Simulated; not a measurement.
# ClFH₈HfO₄Si (built from SMILES Cl.O.[OH][Hf]([OH])([F])[O][SiH3]): search for a transition state

Wanted: the transition state of a ligand exchange through a proton shuttle (form Hf1–Cl8, H7–O10, O2–H9 and break Hf1–O2, H7–Cl8, H9–O10). The guess is relaxed with those distances held, a saddle search follows, and vibrations and two downhill relaxations check it.

Method: PBE0-D4, def2-SVP first, then def2-TZVP; program: unnamed code, Gaussian basis.

### 1 Where the work starts

The guess: 16 atoms, charge 0, spin multiplicity 1.

Atoms are counted from 1 here; the program's logs count them from 0.

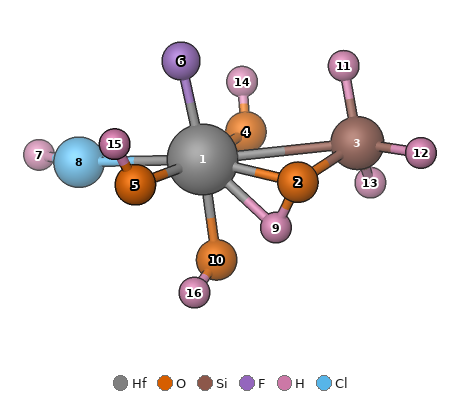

Start geometry, drawn with hafnium grey, oxygen orange, silicon brown, fluorine purple, hydrogen pink, chlorine blue; atoms are numbered from 1 in the order of the file.

Coordinates:

```xyz
16
ClFH8HfO4Si
Hf   -0.34720    0.23720    0.46350
O    -0.80190   -1.15090   -0.87840
Si    0.64540   -1.85240   -1.32140
O     1.48180    0.16320   -0.06470
O    -1.97270    0.75920    1.25200
F     0.19730   -0.57870    2.09520
H     1.11130    3.49410    2.07140
Cl    0.32350    2.55360    1.68930
H    -0.87970   -0.18740   -1.30330
O    -0.81020    1.24210   -1.13020
H     1.28550   -2.42680   -0.13090
H     0.08990   -2.99380   -2.07380
H     1.41120   -1.05380   -2.26990
H     2.07070   -0.19440    0.60900
H    -2.08850    0.41890    2.14670
H    -1.71640    1.57000   -1.15440
```

Distances that are to change: Hf1–Cl8 2.71 Å, H7–O10 4.36 Å, O2–H9 1.06 Å, Hf1–O2 1.98 Å, H7–Cl8 1.28 Å, H9–O10 1.44 Å.

### 2 Relaxing the guess with the reacting distances held

The input, hold/in.yaml:

```yaml
crystal:
  periodic: [false, false, false]
  atoms:
    - {symbol: Hf, position_ang: [-0.347200, 0.237200, 0.463500]}
    - {symbol: O, position_ang: [-0.801900, -1.150900, -0.878400]}
    - {symbol: Si, position_ang: [0.645400, -1.852400, -1.321400]}
    - {symbol: O, position_ang: [1.481800, 0.163200, -0.064700]}
    - {symbol: O, position_ang: [-1.972700, 0.759200, 1.252000]}
    - {symbol: F, position_ang: [0.197300, -0.578700, 2.095200]}
    - {symbol: H, position_ang: [1.111300, 3.494100, 2.071400]}
    - {symbol: Cl, position_ang: [0.323500, 2.553600, 1.689300]}
    - {symbol: H, position_ang: [-0.879700, -0.187400, -1.303300]}
    - {symbol: O, position_ang: [-0.810200, 1.242100, -1.130200]}
    - {symbol: H, position_ang: [1.285500, -2.426800, -0.130900]}
    - {symbol: H, position_ang: [0.089900, -2.993800, -2.073800]}
    - {symbol: H, position_ang: [1.411200, -1.053800, -2.269900]}
    - {symbol: H, position_ang: [2.070700, -0.194400, 0.609000]}
    - {symbol: H, position_ang: [-2.088500, 0.418900, 2.146700]}
    - {symbol: H, position_ang: [-1.716400, 1.570000, -1.154400]}
basis:
  gaussian: {orbitals: def2-SVP}
hamiltonian: {xc: pbe0, dispersion: d4}
relax: {f_tol: 0.04, max_steps: 150, escape_saddle: false, constraints: [{distance: [0, 7]}, {distance: [6, 9]}, {distance: [1, 8]}, {distance: [0, 1]}, {distance: [6, 7]}, {distance: [8, 9]}]}
```

The run is started by

```bash
> dft run in.yaml --threads 4 --pin off --events-out ev --progress --plain --max-ram 66560MiB --backend cuda --devices 0, --max-vram 37GiB
```

The program printed:

```text
Functional definition: PBE0
  name "PBE0"
  cite "Adamo & Barone, J. Chem. Phys. 110, 6158 (1999) doi:10.1063/1.478522"
  cite "Perdew, Burke & Ernzerhof, Phys. Rev. Lett. 77, 3865 (1996) doi:10.1103/PhysRevLett.77.3865"
  parent pbe
  parameter a = 0.25
  parameter kappa = 0.804
  parameter beta = 0.06672455060314922
  exchange = (1 - a)*pbe_x(kappa = kappa, mu = beta*pi^2/3) + a*exact_x
  correlation = pbe_c(beta = beta)
1811 factors; integrals over basis functions are off by at most 3.1e-4 eV
mean field evaluation 1: about -32698.2226 eV, gradient 9.6e1 eV
mean field evaluation 2: about -32667.9168 eV, gradient 1.6e2 eV
mean field evaluation 4: about -32713.7068 eV, gradient 8.4e0 eV
mean field evaluation 8: about -32713.8928 eV, gradient 5.1e-1 eV
mean field evaluation 16: about -32713.8934 eV, gradient 2.2e-4 eV
mean field -32713.89336384 eV, -1202.2134068478 hartree, gradient 5.4e-5 eV, S^2 0.000000; 0 other end points of the search recorded, 0 dependent functions left out
the calculation of the forces begins
reference -32713.89342697 eV, -1202.2134091678 hartree; 46, 46 occupied and 132, 132 virtual orbitals, 1811 factors
relax step   1: F+E_penalty+E_count = -32714.26323860 eV  Δ(F+E_penalty+E_count) = +0.000e0 eV  max|allowed force component| = 3.444e0 eV/Å  Δτ_max = 0.0000 Å  (29 SCF iters, accepted)
  distance Hf 0 - Cl 7 held at 2.705205 Å   reaction = +1.0065e-1 eV/Å
  distance H 6 - O 9 held at 4.360494 Å   reaction = -1.8187e0 eV/Å
  distance O 1 - H 8 held at 1.055900 Å   reaction = -8.8977e-1 eV/Å
  distance Hf 0 - O 1 held at 1.983499 Å   reaction = -1.9423e0 eV/Å
  distance H 6 - Cl 7 held at 1.284978 Å   reaction = +1.1321e0 eV/Å
  distance H 8 - O 9 held at 1.441619 Å   reaction = -1.6241e0 eV/Å
these checks for a lower state are left out or cut short: starts, cluster_reference, orbital_swaps, neighbouring_geometries, increment
1811 factors; integrals over basis functions are off by at most 3.6e-4 eV
mean field -32715.42087833 eV, -1202.2695419700 hartree, gradient 2.4e-5 eV, S^2 0.000000; 0 other end points of the search recorded, 0 dependent functions left out
the calculation of the forces begins
reference -32715.42094286 eV, -1202.2695443412 hartree; 46, 46 occupied and 132, 132 virtual orbitals, 1811 factors
relax step   2: F+E_penalty+E_count = -32715.77474630 eV  Δ(F+E_penalty+E_count) = -1.512e0 eV  max|allowed force component| = 9.164e-1 eV/Å  Δτ_max = 0.1830 Å  (35 SCF iters, accepted)
  distance Hf 0 - Cl 7 held at 2.705205 Å   reaction = -6.7056e-1 eV/Å
  distance H 6 - O 9 held at 4.360494 Å   reaction = -8.3011e-2 eV/Å
  distance O 1 - H 8 held at 1.055900 Å   reaction = -6.5338e-1 eV/Å
  distance Hf 0 - O 1 held at 1.983499 Å   reaction = -2.9757e0 eV/Å
  distance H 6 - Cl 7 held at 1.284978 Å   reaction = -2.7376e-1 eV/Å
  distance H 8 - O 9 held at 1.441619 Å   reaction = -1.5217e-1 eV/Å
these checks for a lower state are left out or cut short: starts, cluster_reference, orbital_swaps, neighbouring_geometries, increment
1811 factors; integrals over basis functions are off by at most 3.8e-4 eV
mean field evaluation 32: about -32715.7938 eV, gradient 1.2e-4 eV
mean field -32715.79379469 eV, -1202.2832463933 hartree, gradient 1.8e-5 eV, S^2 0.000000; 0 other end points of the search recorded, 0 dependent functions left out
the calculation of the forces begins
reference -32715.79385980 eV, -1202.2832487861 hartree; 46, 46 occupied and 132, 132 virtual orbitals, 1811 factors
relax step   3: F+E_penalty+E_count = -32716.13965719 eV  Δ(F+E_penalty+E_count) = -3.649e-1 eV  max|allowed force component| = 5.611e-1 eV/Å  Δτ_max = 0.1993 Å  (35 SCF iters, accepted)
[... from here on, the SCF cycles and remarks between the steps are left out ...]
relax step   4: F+E_penalty+E_count = -32716.30891826 eV  Δ(F+E_penalty+E_count) = -1.693e-1 eV  max|allowed force component| = 7.580e-1 eV/Å  Δτ_max = 0.1928 Å  (31 SCF iters, accepted)
relax step   5: F+E_penalty+E_count = -32716.48650460 eV  Δ(F+E_penalty+E_count) = -1.776e-1 eV  max|allowed force component| = 3.881e-1 eV/Å  Δτ_max = 0.2000 Å  (37 SCF iters, accepted)
relax step   6: F+E_penalty+E_count = -32716.57758359 eV  Δ(F+E_penalty+E_count) = -9.108e-2 eV  max|allowed force component| = 3.498e-1 eV/Å  Δτ_max = 0.1945 Å  (32 SCF iters, accepted)
relax step   7: F+E_penalty+E_count = -32716.61293331 eV  Δ(F+E_penalty+E_count) = -3.535e-2 eV  max|allowed force component| = 4.341e-1 eV/Å  Δτ_max = 0.1928 Å  (31 SCF iters, accepted)
relax step   8: F+E_penalty+E_count = -32716.63296575 eV  Δ(F+E_penalty+E_count) = -2.003e-2 eV  max|allowed force component| = 2.873e-1 eV/Å  Δτ_max = 0.0601 Å  (31 SCF iters, accepted)
relax step   9: F+E_penalty+E_count = -32716.65789009 eV  Δ(F+E_penalty+E_count) = -2.492e-2 eV  max|allowed force component| = 1.002e-1 eV/Å  Δτ_max = 0.1999 Å  (30 SCF iters, accepted)
relax step  10: F+E_penalty+E_count = -32716.66599261 eV  Δ(F+E_penalty+E_count) = -8.103e-3 eV  max|allowed force component| = 2.614e-1 eV/Å  Δτ_max = 0.1951 Å  (30 SCF iters, accepted)
relax step  11: F+E_penalty+E_count = -32716.67407428 eV  Δ(F+E_penalty+E_count) = -8.082e-3 eV  max|allowed force component| = 2.130e-1 eV/Å  Δτ_max = 0.0950 Å  (30 SCF iters, accepted)
relax step  12: F+E_penalty+E_count = -32716.65489241 eV  Δ(F+E_penalty+E_count) = +1.918e-2 eV  max|allowed force component| = 2.983e-1 eV/Å  Δτ_max = 0.1453 Å  (30 SCF iters, rejected (line search))
relax step  13: F+E_penalty+E_count = -32716.68495437 eV  Δ(F+E_penalty+E_count) = -1.088e-2 eV  max|allowed force component| = 6.559e-2 eV/Å  Δτ_max = 0.0704 Å  (31 SCF iters, accepted)
relax step  14: F+E_penalty+E_count = -32716.69402620 eV  Δ(F+E_penalty+E_count) = -9.072e-3 eV  max|allowed force component| = 1.745e-1 eV/Å  Δτ_max = 0.1000 Å  (30 SCF iters, accepted)
relax step  15: F+E_penalty+E_count = -32716.70170218 eV  Δ(F+E_penalty+E_count) = -7.676e-3 eV  max|allowed force component| = 5.385e-1 eV/Å  Δτ_max = 0.1463 Å  (30 SCF iters, accepted)
relax step  16: F+E_penalty+E_count = -32716.71124268 eV  Δ(F+E_penalty+E_count) = -9.541e-3 eV  max|allowed force component| = 3.635e-1 eV/Å  Δτ_max = 0.0583 Å  (31 SCF iters, accepted)
relax step  17: F+E_penalty+E_count = -32716.72823600 eV  Δ(F+E_penalty+E_count) = -1.699e-2 eV  max|allowed force component| = 9.656e-2 eV/Å  Δτ_max = 0.1995 Å  (29 SCF iters, accepted)
relax step  18: F+E_penalty+E_count = -32716.75086204 eV  Δ(F+E_penalty+E_count) = -2.263e-2 eV  max|allowed force component| = 1.326e-1 eV/Å  Δτ_max = 0.2000 Å  (29 SCF iters, accepted)
relax step  19: F+E_penalty+E_count = -32716.76278054 eV  Δ(F+E_penalty+E_count) = -1.192e-2 eV  max|allowed force component| = 1.062e0 eV/Å  Δτ_max = 0.1981 Å  (30 SCF iters, accepted)
relax step  20: F+E_penalty+E_count = -32716.78185729 eV  Δ(F+E_penalty+E_count) = -1.908e-2 eV  max|allowed force component| = 7.719e-1 eV/Å  Δτ_max = 0.1949 Å  (30 SCF iters, accepted)
relax step  21: F+E_penalty+E_count = -32716.79904518 eV  Δ(F+E_penalty+E_count) = -1.719e-2 eV  max|allowed force component| = 7.558e-1 eV/Å  Δτ_max = 0.2003 Å  (30 SCF iters, accepted)
relax step  22: F+E_penalty+E_count = -32716.82932702 eV  Δ(F+E_penalty+E_count) = -3.028e-2 eV  max|allowed force component| = 4.023e-1 eV/Å  Δτ_max = 0.2000 Å  (30 SCF iters, accepted)
relax step  23: F+E_penalty+E_count = -32716.86601761 eV  Δ(F+E_penalty+E_count) = -3.669e-2 eV  max|allowed force component| = 3.001e-1 eV/Å  Δτ_max = 0.2000 Å  (29 SCF iters, accepted)
relax step  24: F+E_penalty+E_count = -32716.88276376 eV  Δ(F+E_penalty+E_count) = -1.675e-2 eV  max|allowed force component| = 2.138e-1 eV/Å  Δτ_max = 0.2000 Å  (29 SCF iters, accepted)
relax step  25: F+E_penalty+E_count = -32716.89758329 eV  Δ(F+E_penalty+E_count) = -1.482e-2 eV  max|allowed force component| = 5.307e-1 eV/Å  Δτ_max = 0.1981 Å  (30 SCF iters, accepted)
relax step  26: F+E_penalty+E_count = -32716.90368956 eV  Δ(F+E_penalty+E_count) = -6.106e-3 eV  max|allowed force component| = 4.715e-1 eV/Å  Δτ_max = 0.1192 Å  (31 SCF iters, accepted)
relax step  27: F+E_penalty+E_count = -32716.91943329 eV  Δ(F+E_penalty+E_count) = -1.574e-2 eV  max|allowed force component| = 2.515e-1 eV/Å  Δτ_max = 0.0895 Å  (31 SCF iters, accepted)
relax step  28: F+E_penalty+E_count = -32716.93797206 eV  Δ(F+E_penalty+E_count) = -1.854e-2 eV  max|allowed force component| = 1.530e-1 eV/Å  Δτ_max = 0.1951 Å  (30 SCF iters, accepted)
relax step  29: F+E_penalty+E_count = -32716.94313205 eV  Δ(F+E_penalty+E_count) = -5.160e-3 eV  max|allowed force component| = 3.341e-1 eV/Å  Δτ_max = 0.1961 Å  (30 SCF iters, accepted)
relax step  30: F+E_penalty+E_count = -32716.92925164 eV  Δ(F+E_penalty+E_count) = +1.388e-2 eV  max|allowed force component| = 7.098e-1 eV/Å  Δτ_max = 0.2000 Å  (29 SCF iters, rejected (line search))
relax step  31: F+E_penalty+E_count = -32716.96159411 eV  Δ(F+E_penalty+E_count) = -1.846e-2 eV  max|allowed force component| = 6.269e-2 eV/Å  Δτ_max = 0.0976 Å  (31 SCF iters, accepted)
relax step  32: F+E_penalty+E_count = -32716.96765535 eV  Δ(F+E_penalty+E_count) = -6.061e-3 eV  max|allowed force component| = 5.045e-2 eV/Å  Δτ_max = 0.1000 Å  (31 SCF iters, accepted)
relax step  33: F+E_penalty+E_count = -32716.97117564 eV  Δ(F+E_penalty+E_count) = -3.520e-3 eV  max|allowed force component| = 1.183e-1 eV/Å  Δτ_max = 0.1463 Å  (30 SCF iters, accepted)
relax step  34: F+E_penalty+E_count = -32716.97276463 eV  Δ(F+E_penalty+E_count) = -1.589e-3 eV  max|allowed force component| = 7.714e-2 eV/Å  Δτ_max = 0.0254 Å  (32 SCF iters, accepted)
relax step  35: F+E_penalty+E_count = -32716.97505755 eV  Δ(F+E_penalty+E_count) = -2.293e-3 eV  max|allowed force component| = 8.681e-2 eV/Å  Δτ_max = 0.0588 Å  (30 SCF iters, accepted)
relax step  36: F+E_penalty+E_count = -32716.97608317 eV  Δ(F+E_penalty+E_count) = -1.026e-3 eV  max|allowed force component| = 6.873e-2 eV/Å  Δτ_max = 0.0355 Å  (31 SCF iters, accepted)
  distance Hf 0 - Cl 7 held at 2.705205 Å   reaction = -1.0125e0 eV/Å
  distance H 6 - O 9 held at 4.360494 Å   reaction = +2.2038e-1 eV/Å
  distance O 1 - H 8 held at 1.055900 Å   reaction = -2.3439e-1 eV/Å
  distance Hf 0 - O 1 held at 1.983499 Å   reaction = -3.3090e0 eV/Å
  distance H 6 - Cl 7 held at 1.284978 Å   reaction = -9.9657e-1 eV/Å
  distance H 8 - O 9 held at 1.441619 Å   reaction = +2.1317e-1 eV/Å
these checks for a lower state are left out or cut short: starts, cluster_reference, orbital_swaps, neighbouring_geometries, increment
1812 factors; integrals over basis functions are off by at most 5.4e-4 eV
mean field -32716.64328794 eV, -1202.3144646946 hartree, gradient 1.9e-5 eV, S^2 0.000000; 0 other end points of the search recorded, 0 dependent functions left out
the calculation of the forces begins
reference -32716.64335310 eV, -1202.3144670891 hartree; 46, 46 occupied and 132, 132 virtual orbitals, 1812 factors
relax step  37: F+E_penalty+E_count = -32716.97661581 eV  Δ(F+E_penalty+E_count) = -5.326e-4 eV  max|allowed force component| = 2.946e-2 eV/Å  Δτ_max = 0.0263 Å  (32 SCF iters, accepted)
  distance Hf 0 - Cl 7 held at 2.705205 Å   reaction = -1.0060e0 eV/Å
  distance H 6 - O 9 held at 4.360494 Å   reaction = +2.1805e-1 eV/Å
  distance O 1 - H 8 held at 1.055900 Å   reaction = -2.4366e-1 eV/Å
  distance Hf 0 - O 1 held at 1.983499 Å   reaction = -3.3176e0 eV/Å
  distance H 6 - Cl 7 held at 1.284978 Å   reaction = -9.8075e-1 eV/Å
  distance H 8 - O 9 held at 1.441619 Å   reaction = +2.1219e-1 eV/Å
1812 factors; integrals over basis functions are off by at most 5.4e-4 eV
mean field evaluation 288: about -32716.6433 eV, gradient 4.0e-3 eV
mean field -32716.64328794 eV, -1202.3144646946 hartree, gradient 1.9e-5 eV, S^2 0.000000; 1 other end points of the search recorded, 0 dependent functions left out
the calculation of the forces begins
reference -32716.64335310 eV, -1202.3144670891 hartree; 46, 46 occupied and 132, 132 virtual orbitals, 1812 factors
Total energy: -32716.97668097 eV, -1202.3267166623 hartree
Atom 0 at    -0.197208     0.535188     0.503828 Å, force    -0.530602     1.797033     1.590631 eV/Å
Atom 1 at     0.030696    -0.730260    -1.006460 Å, force     0.442160    -2.287332    -2.371705 eV/Å
Atom 2 at     0.506679    -2.366086    -1.145184 Å, force     0.010414     0.008020    -0.000514 eV/Å
Atom 3 at     1.435767     1.720927     0.615358 Å, force    -0.008581    -0.010313    -0.000534 eV/Å
Atom 4 at    -2.056474     0.769284     1.040110 Å, force     0.000288     0.002831    -0.000119 eV/Å
Atom 5 at     0.362395    -1.146354     1.370254 Å, force    -0.002048     0.016482    -0.002131 eV/Å
Atom 6 at     1.275211     1.826978     2.464399 Å, force     0.709670     0.323111    -0.632096 eV/Å
Atom 7 at     0.217669     1.378719     3.040453 Å, force    -0.651359    -0.026576     1.388797 eV/Å
Atom 8 at    -0.315135     0.008308    -1.677164 Å, force    -0.145344     0.374774    -0.117113 eV/Å
Atom 9 at    -0.652602     1.386431    -1.421906 Å, force     0.148585    -0.174759     0.156536 eV/Å
Atom 10 at     1.893218    -2.517600    -0.639243 Å, force    -0.009679    -0.002065    -0.008664 eV/Å
Atom 11 at    -0.463820    -3.232017    -0.431632 Å, force     0.001491     0.007327    -0.002406 eV/Å
Atom 12 at     0.460280    -2.651659    -2.609025 Å, force     0.005163    -0.000536     0.011012 eV/Å
Atom 13 at     1.800792     2.218320    -0.122094 Å, force    -0.009066    -0.006292     0.005711 eV/Å
Atom 14 at    -2.776959     1.035038     1.608708 Å, force     0.029462    -0.009070    -0.019882 eV/Å
Atom 15 at    -1.520509     1.764882    -1.590303 Å, force     0.009446    -0.012635     0.002475 eV/Å
Dipole moment:    -0.161215     0.222388    -0.254598 e Å
```

Wall time 2.4 min (1 × a share of an NVIDIA H100 with 4 threads of AMD EPYC 7R13, shared host); peak host memory 1 GiB.

Relaxation path: (not every step is listed)

```tsv
step	energy from step 1 (eV)	largest force component (eV/Å)
1	0.0000	3.4440
2	-1.5115	0.9164
3	-1.8764	0.5611
4	-2.0457	0.7580
5	-2.2233	0.3881
6	-2.3143	0.3498
7	-2.3497	0.4341
8	-2.3697	0.2873
9	-2.3947	0.1002
11	-2.4108	0.2130
13	-2.4217	0.0656
15	-2.4385	0.5385
17	-2.4650	0.0966
19	-2.4995	1.0621
21	-2.5358	0.7558
23	-2.6028	0.3001
25	-2.6343	0.5307
27	-2.6562	0.2515
29	-2.6799	0.3341
31	-2.6984	0.0627
32	-2.7044	0.0504
33	-2.7079	0.1183
34	-2.7095	0.0771
35	-2.7118	0.0868
36	-2.7128	0.0687
37	-2.7134	0.0295
```

Close pairs (by a distance rule), those that changed most:

```tsv
bond	before (Å)	after (Å)	change (Å)
Hf1–Si3	2.922	3.411	+0.489
Hf1–H9	1.894	2.247	+0.353
Hf1–O10	1.940	2.154	+0.214
Hf1–O4	1.905	2.021	+0.116
Hf1–F6	1.904	1.973	+0.069
Hf1–O5	1.881	1.949	+0.069
O2–Si3	1.668	1.709	+0.041
Si3–H13	1.457	1.492	+0.035
```

[end of part 1 of 2]
